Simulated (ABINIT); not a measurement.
# Quasiparticle gap of GaS (P6_3/mmc) in ABINIT

How does a plane-wave GW calculation on GaS (P6_3/mmc) run from the first input to the gap?

Calculated with ABINIT 10.8.3; PBE and many-body steps on it, plane waves.

**The experiments to reproduce.**

- Gap 3.05 eV: direct gap; 77 K; bulk crystal (earlier work) (quoted in “Vapor-liquid-solid growth of highly-mismatched semiconductor nanowires with high-fidelity van der Waals layer stacking”, 2022, arxiv:2211.03366).

- Gap 2.58 eV: indirect gap from Tauc plot; optical absorption, Tauc plot; 300 K; bulk crystal (layered crystal grown by chemical vapour transport with I2) (“Photoelectric Properties of GaS1−xSex (0 ≤ x ≤ 1) Layered Crystals”, 2024, pmc:11054839).

- Gap 2.52 eV: optical gap from photocurrent edge; photoconductivity spectroscopy; bulk crystal (thick flake, 300-350 nm, on Au electrodes) (“Growth and Liquid-Phase Exfoliation of GaSe1−xSx Crystals”, 2022, pmc:9605154).

## Step 1: The starting structure

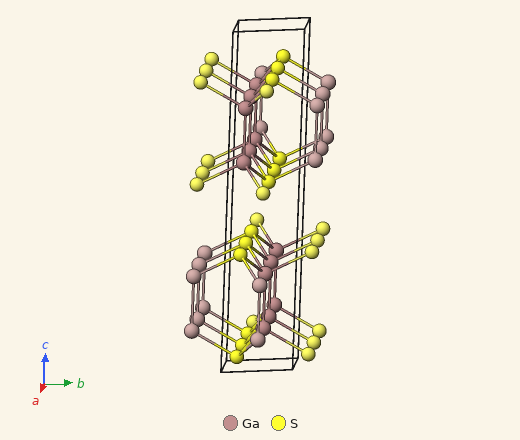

Start, viewed slightly off an axis; gallium pink, sulfur yellow. 3×1×1 cells are drawn. Some periodic images of atoms are drawn too.

The cell and positions come from the Crystallography Open Database and are kept as given unless a step says otherwise.

## Step 2: Ground state

This step: ABINIT 10.8.3; DFT, PBE, plane waves, norm-conserving pseudopotentials.

The ground-state density comes first.

The input, run.abi:

```
acell 3*1.0 Angstrom
rprim 
  3.585000000019 -0.000000000004 0.000000000000
  -1.792500000006 3.104701072586 0.000000000000
  0.000000000000 0.000000000000 15.500000000000
ntypat 2
znucl 31 16
natom 8
typat 1 1 1 1 2 2 2 2
xred 
  0.333333333333 0.666666666667 0.170000000000
  0.666666666667 0.333333333333 0.670000000000
  0.333333333333 0.666666666667 0.330000000000
  0.666666666667 0.333333333333 0.830000000000
  0.333333333333 0.666666666667 0.600000000000
  0.666666666667 0.333333333333 0.100000000000
  0.333333333333 0.666666666667 0.900000000000
  0.666666666667 0.333333333333 0.400000000000
pp_dirpath "pseudos"
pseudos "Ga.upf, S.upf"
ecut 45
ngkpt 6 6 1
nshiftk 1
shiftk 0 0 0
kptopt 1
chksymbreak 0
nband 62
occopt 1
tolvrs 1e-08
nstep 60
prtwf 0
optforces 0
optstress 0
indata_prefix "in"
outdata_prefix "out"
tmpdata_prefix "tmp"
```

Run with:

```bash
$ OMP_NUM_THREADS=1 mpirun -n 7 abinit run.abi > log
```

Numbers of over 12 decimals in the logs are rounded to 6 here.

The log of the run:

```text
.Version 10.8.3 of ABINIT. v10.8.2 released Aug 2026.

 Symmetries : space group P6_3/m m c (#194); Bravais hP (primitive hexag.)
================================================================================
 Values of the parameters that define the memory need of the present run
     intxc =       0    ionmov =       0      iscf =       7    lmnmax =       6
     lnmax =       6     mgfft =     180  mpssoang =       3    mqgrid =    8846
     natom =       8  nloc_mem =       1    nspden =       1   nspinor =       1
    nsppol =       1      nsym =      24    n1xccc =    2501    ntypat =       2
    occopt =       1   xclevel =       2
-    mband =          62        mffmem =           1         mkmem =           1
       mpw =       16842          nfft =      364500          nkpt =           7
================================================================================
  Rough estimation (10% accuracy) of disk space for files :
================================================================================

--------------------------------------------------------------------------------
------------- Echo of variables that govern the present computation ------------
--------------------------------------------------------------------------------
 -outvars: echo values of preprocessed input variables --------
            acell      1.8897261259E+00  1.8897261259E+00  1.8897261259E+00 Bohr

      chksymbreak           0
             ecut      4.50000000E+01 Hartree
-          fftalg         312

              ixc     -101130
              kpt      0.00000000E+00  0.00000000E+00  0.00000000E+00
                       1.66666667E-01  0.00000000E+00  0.00000000E+00
                       3.33333333E-01  0.00000000E+00  0.00000000E+00
                       5.00000000E-01  0.00000000E+00  0.00000000E+00
                       1.66666667E-01  1.66666667E-01  0.00000000E+00
                       3.33333333E-01  1.66666667E-01  0.00000000E+00
                       3.33333333E-01  3.33333333E-01  0.00000000E+00
         kptrlatt        6    0    0      0    6    0      0    0    1
          kptrlen      2.92907550E+01
P           mkmem           1
            natom           8
            nband          62
            ngfft          45      45     180
             nkpt           7
            nstep          60
             nsym          24
           ntypat           2
              occ      2.000000  2.000000  2.000000  2.000000  2.000000  2.000000
                       2.000000  2.000000  2.000000  2.000000  2.000000  2.000000
                       2.000000  2.000000  2.000000  2.000000  2.000000  2.000000
                       2.000000  2.000000  2.000000  2.000000  2.000000  2.000000
                       2.000000  2.000000  2.000000  2.000000  2.000000  2.000000
                       2.000000  2.000000  2.000000  2.000000  2.000000  2.000000
                       2.000000  2.000000  2.000000  2.000000  2.000000  2.000000
                       2.000000  2.000000  2.000000  2.000000  2.000000  2.000000
                       2.000000  2.000000  2.000000  2.000000  2.000000  2.000000
                       0.000000  0.000000  0.000000  0.000000  0.000000  0.000000
                       0.000000  0.000000
        optforces           0
        optstress           0
            prtwf           0
            rprim      3.5850000000E+00 -4.0000000000E-12  0.0000000000E+00
                      -1.7925000000E+00  3.1047010726E+00  0.0000000000E+00
                       0.0000000000E+00  0.0000000000E+00  1.5500000000E+01
          spgroup         194

           tolvrs      1.00000000E-08

             xred      3.3333333333E-01  6.6666666667E-01  1.7000000000E-01
                       6.6666666667E-01  3.3333333333E-01  6.7000000000E-01
                       3.3333333333E-01  6.6666666667E-01  3.3000000000E-01
[...]
znucl       31.00000   16.00000

================================================================================

 chkinp: Checking input parameters for consistency.

================================================================================
== DATASET  1 ==================================================================
-   mpi_nproc: 7, omp_nthreads: 1 (-1 if OMP is not activated)

--- !DatasetInfo
iteration_state: {dtset: 1, }
dimensions: {natom: 8, nkpt: 7, mband: 62, nsppol: 1, nspinor: 1, nspden: 1, mpw: 16842, }
cutoff_energies: {ecut:  45.0, pawecutdg:  -1.0, }
electrons: {nelect:   1.08000000E+02, charge:   0.00000000E+00, occopt:   1.00000000E+00, tsmear:   1.00000000E-02, }

 Real(R)+Recip(G) space primitive vectors, cartesian coordinates (Bohr,Bohr^-1):
 R(1)=  6.7746682  0.0000000  0.0000000  G(1)=  0.1476087  0.0852219  0.0000000
 R(2)= -3.3873341  5.8670347  0.0000000  G(2)=  0.0000000  0.1704439  0.0000000
 R(3)=  0.0000000  0.0000000 29.2907550  G(3)=  0.0000000  0.0000000  0.0341405
 Unit cell volume ucvol=  1.1642259E+03 bohr^3
 Angles (23,13,12)=  9.00000000E+01  9.00000000E+01  1.20000000E+02 degrees

 getcut: wavevector=  0.0000  0.0000  0.0000  ngfft=  45  45 180
         ecut(hartree)=     45.000   => boxcut(ratio)=   2.03503

--- Pseudopotential description ------------------------------------------------
- Ga Generated using ONCVPSP code by D. R. Hamann
[...]
pspatm: atomic psp has been read  and splines computed

   1.33473027E+04                                ecore*ucvol(ha*bohr**3)
--------------------------------------------------------------------------------

_setup2: Arith. and geom. avg. npw (full set) are   16791.306   16791.299

================================================================================

--- !BeginCycle
iteration_state: {dtset: 1, }
solver: {iscf: 7, nstep: 60, nline: 4, wfoptalg: 0, }
tolerances: {tolvrs: 1.00E-08, }

     iter   Etot(hartree)      deltaE(h)  residm     vres2
 ETOT  1  -1011.2766390256    -1.011E+03 4.587E-01 1.155E+05
 ETOT  2  -1017.5607830996    -6.284E+00 8.861E-02 3.183E+05
 ETOT  3  -1035.1099170841    -1.755E+01 4.555E-02 2.548E+04
 ETOT  4  -1036.3527943831    -1.243E+00 2.317E-02 1.444E+04
 ETOT  5  -1036.8910375961    -5.382E-01 1.686E-02 7.103E+03
 ETOT  6  -1037.2220318131    -3.310E-01 2.040E-03 3.046E+03
 ETOT  7  -1037.3779375116    -1.559E-01 1.933E-03 9.285E+02
 ETOT  8  -1037.4434961761    -6.556E-02 2.388E-03 4.090E+01
 ETOT  9  -1037.4445027991    -1.007E-03 1.812E-03 9.304E+00
 ETOT 10  -1037.4452758492    -7.731E-04 1.191E-03 2.458E-03
 ETOT 11  -1037.4452763728    -5.236E-07 4.644E-04 2.600E-03
 ETOT 12  -1037.4452765240    -1.512E-07 1.556E-04 1.367E-04
 ETOT 13  -1037.4452765359    -1.193E-08 1.422E-04 5.742E-06
 ETOT 14  -1037.4452765362    -3.367E-10 5.434E-05 7.421E-08
 ETOT 15  -1037.4452765361     1.264E-10 6.658E-05 4.648E-09

 At SCF step   15       vres2   =  4.65E-09 < tolvrs=  1.00E-08 =>converged.

--- !ResultsGS
iteration_state: {dtset: 1, }
comment   : Summary of ground state results
lattice_vectors:
- [  6.7746682,  -0.0000000,   0.0000000, ]
- [ -3.3873341,   5.8670347,   0.0000000, ]
- [  0.0000000,   0.0000000,  29.2907550, ]
lattice_lengths: [   6.77467,    6.77467,   29.29075, ]
lattice_angles: [ 90.000,  90.000, 120.000, ] # degrees, (23, 13, 12)
lattice_volume:   1.1642259E+03
convergence: {deltae:  1.264E-10, res2:  4.648E-09, residm:  6.658E-05, diffor:  0.000E+00, }
etotal    :  -1.03744528E+03
entropy   :   0.00000000E+00
fermie    :   1.66427223E-01
cartesian_stress_tensor: null
pressure_GPa: null
xred      :
- [  3.3333E-01,   6.6667E-01,   1.7000E-01, Ga]
- [  6.6667E-01,   3.3333E-01,   6.7000E-01, Ga]
- [  3.3333E-01,   6.6667E-01,   3.3000E-01, Ga]
- [  6.6667E-01,   3.3333E-01,   8.3000E-01, Ga]
- [  3.3333E-01,   6.6667E-01,   6.0000E-01,  S]
- [  6.6667E-01,   3.3333E-01,   1.0000E-01,  S]
- [  3.3333E-01,   6.6667E-01,   9.0000E-01,  S]
- [  6.6667E-01,   3.3333E-01,   4.0000E-01,  S]
cartesian_forces: null
force_length_stats: {min: null, max: null, mean: null, }

 Integrated electronic density in atomic spheres:
 ------------------------------------------------
 Atom  Sphere_radius  Integrated_density
[...]
================================================================================

 ----iterations are completed or convergence reached----

 Mean square residual over all n,k,spin=   54.945E-08; max=  66.575E-06
 reduced coordinates (array xred) for    8 atoms
[...]
0.666666666667      0.333333333333      0.830000000000
       0.333333333333      0.666666666667      0.600000000000
       0.666666666667      0.333333333333      0.100000000000
       0.333333333333      0.666666666667      0.900000000000
       0.666666666667      0.333333333333      0.400000000000
 rms dE/dt=  0.0000E+00; max dE/dt=  0.0000E+00; dE/dt below (all hartree)
    1       0.000000000000      0.000000000000      0.000000000000
    2       0.000000000000      0.000000000000      0.000000000000
    3       0.000000000000      0.000000000000      0.000000000000
    4       0.000000000000      0.000000000000      0.000000000000
    5       0.000000000000      0.000000000000      0.000000000000
    6       0.000000000000      0.000000000000      0.000000000000
    7       0.000000000000      0.000000000000      0.000000000000
    8       0.000000000000      0.000000000000      0.000000000000

 cartesian coordinates (angstrom) at end:
    1      2.33e-12     2.069801     2.635000
    2      1.792500     1.034900    10.385000
    3      2.33e-12     2.069801     5.115000
    4      1.792500     1.034900    12.865000
    5      2.33e-12     2.069801     9.300000
    6      1.792500     1.034900     1.550000
    7      2.33e-12     2.069801    13.950000
    8      1.792500     1.034900     6.200000
 length scales=  1.889726125908  1.889726125908  1.889726125908 bohr
              =  1.000000000000  1.000000000000  1.000000000000 angstroms
 prteigrs : about to open file out_EIG
 Fermi (or HOMO) energy (hartree) =   0.16643   Average Vxc (hartree)=  -0.35153
 Eigenvalues (hartree) for nkpt=   7  k points:
 kpt#   1, nband= 62, wtk=  0.02778, kpt=  0.0000  0.0000  0.0000 (reduced coord)
  -5.11965   -5.11965   -5.11961   -5.11961   -3.30698   -3.30698   -3.30694   -3.30694
  -3.30693   -3.30693   -3.30690   -3.30690   -3.30532   -3.30529   -3.30486   -3.30474
  -0.38441   -0.38438   -0.37999   -0.37999   -0.37998   -0.37998   -0.37816   -0.37816
  -0.37810   -0.37810   -0.37695   -0.37695   -0.37690   -0.37690   -0.37587   -0.37506
  -0.37198   -0.37198   -0.37174   -0.37174   -0.35595   -0.34873   -0.34521   -0.33757
  -0.08877   -0.07195   -0.00441    0.03838    0.10667    0.10667    0.10995    0.10995
   0.11065    0.11065    0.11321    0.11406    0.11406    0.16643    0.22680    0.25258
   0.27087    0.27852    0.33699    0.33699    0.34124    0.34124
 prteigrs : prtvol=0 or 1, do not print more k-points.

--- !EnergyTerms
iteration_state     : {dtset: 1, }
comment             : Components of total free energy in Hartree
kinetic             :  4.96834185133350E+02
hartree             :  5.25217170633209E+02
xc                  : -1.15967852697293E+02
Ewald energy        : -3.98467321363981E+02
psp_core            :  1.14645300816378E+01
local_psp           : -1.32564357549917E+03
non_local_psp       : -2.30882412823862E+02
total_energy        : -1.03744527653611E+03
total_energy_eV     : -2.82303241288927E+04
band_energy         : -1.37050540977698E+02

== END DATASET(S) ==============================================================
================================================================================

 -outvars: echo values of variables after computation  --------
           etotal     -1.0374452765E+03
            nband          62
             nkpt           7
          spgroup         194
 [... the other variables as echoed above ...]

 Calculation completed.
```

Wall time 81 s (7 MPI ranks of Arm Neoverse V2, shared host); peak memory 1.2 GiB.

Numbers from this step:

```yaml
total_energy: -28230.3241 eV
gap: 1.581 eV
k_of_the_valence_top: 0, 0, 0
k_of_the_conduction_bottom: 0.5, 0, 0
least_direct_gap: 1.643 eV
```

The gap is indirect, with the least direct gap 0.06 eV higher.

(Continued in part 2 of 3.)

[Paths, hosts, dates, memory and timing lines, banners, echoed tables and standing remarks are left out of the program output.]

[Logs are printed without paths, hosts, clocks, repeated set-up lines and the standing remarks that a program may print on its own settings, such as how far it seeks lower states.]

[Runs of the session that timed out or met a known fault of the program may be left out.]

[Hosts, paths, dates, database ids (printed as entryN), source tags and the programs' standing remarks are cut or masked in the printed files.]

[G0W0 gaps are taken among the corrected bands and points alone; a level outside them can change the order at an edge.]

[Where the unnamed code stands beside ABINIT at settings called matched, ABINIT's density can come from a denser mesh and the files from another edition; pairs whose starting gaps differed by over 0.03 eV were left out, so agreement reads better than it is.]
